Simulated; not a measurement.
# Electron bands of SrCl₂

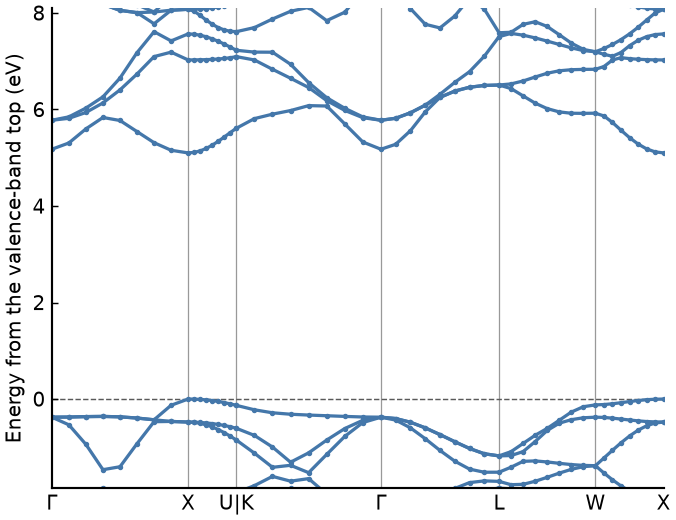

SrCl₂ in the cubic space group Fm3̄m; a = 6.799 Å. The bands below were taken from an LDA calculation by the program (a plane-wave cutoff of 420 eV and 6 × 6 × 6 k-points). Dots are the computed points. Zero is the top of the valence band.

Both band edges lie at X on this path. The smallest gap on the path, 5.10 eV, is a vertical one to within 0.01 eV. Gaps from LDA tend to fall short of measured ones, often by a third or more.

Run times and hardware (LDA, SrCl2, 3 atoms, k-mesh 6×6×6, cutoff 420 eV), all on 4 threads of Arm Neoverse N1, shared host:

| run | dense mesh | wall time |
| --- | --- | --- |
| SCF | – | 1.1 s |
| SCF, dense-mesh levels and bands, from a saved state | 14×14×14 | 4.2 s |
